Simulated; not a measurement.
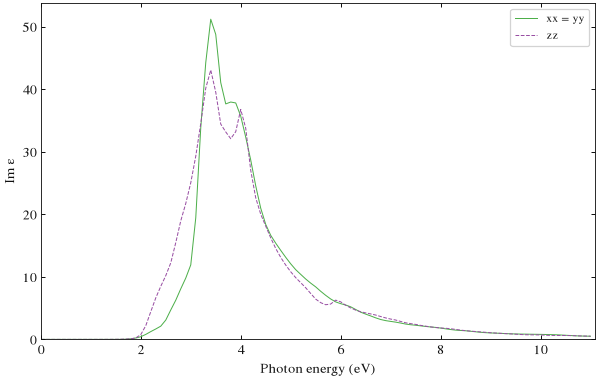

Imaginary part of the dielectric function from interband transitions, 18×18×10 mesh, 0.1 eV broadening.

This input was run:

```
crystal:
  lattice:
    - [3.8246291603, 0.0, 0.0]
    - [-1.9123145802, 3.3122260128, 0.0]
    - [0.0, 0.0, 6.3252056269]
  atoms:
    - { symbol: Si, position: [0.3333333333, 0.6666666667, 0.0630210075] }
    - { symbol: Si, position: [0.6666666667, 0.3333333333, 0.5630210075] }
    - { symbol: Si, position: [0.3333333333, 0.6666666667, 0.4369789925] }
    - { symbol: Si, position: [0.6666666667, 0.3333333333, 0.9369789925] }
basis:
  ecutwfc: 420
kpoints:
  mp_grid: { grid: [12, 12, 6] }
hamiltonian:
  xc: pbesol
scf:
  occupations: { method: gaussian, width: 0.01 }
  n_extra_bands: 16
output:
  eigenvalues: true
  optics: { e_range: [0, 14], sigma: 0.1, nscf_kmesh: { grid: [18, 18, 10] } }
checkpoint:
  read: start.run
  write: ck
  compress: false
  write_wavefunctions: false
  write_every: 100000
```

Command:
```bash
dft run input.yaml --threads 1 --pin off --max-ram 3072MiB --backend cpu --events-out ev --progress --plain --runs-dir out
```

**Where does absorption set in?**

The smallest direct gap is 0.97 eV; Im ε reaches a twentieth of its peak at about 2.3 eV, so absorption builds up slowly above the gap.

**What does the number of distinct curves say about the crystal?**

Two diagonal components agree and the third differs: the response is uniaxial.

Independent particles: no excitons or local fields.

Run time: the PBEsol single point behind this (4 atoms in its input) took 96 s on one thread of Arm Neoverse V1, with a peak memory of 1 GiB. The host was shared with other jobs. The program was a development build.
